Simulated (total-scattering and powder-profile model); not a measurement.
# A simulated diffractometer scan of BaFe₄Sb₁₂

BaFe₄Sb₁₂ in the cubic space group Im3̄, a = 9.247 Å (computed by DFT). The scan is simulated, not measured: kinematic lines for Mo Kα₁ and Kα₂ radiation, an instrument's peak width, crystallites of 25 nm and a microstrain of 0.02 %, a background and counting noise; each point is the mean of two steps.

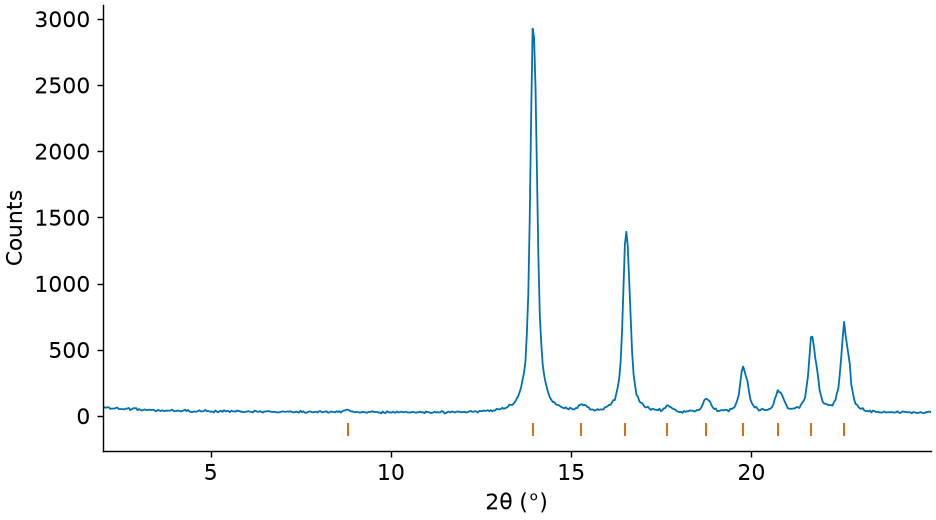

The ticks mark the lines that reach 0.4 % of the strongest; all seven that reach 3 % of the strongest form maxima of their own. The highest peak, at 13.94°, is (301) with d = 2.924 Å. Kα₂ sets a second peak of half the height beside each line, 0.14° higher for (501) at 22.6°, where a line is 0.18° wide, so that the two merge.
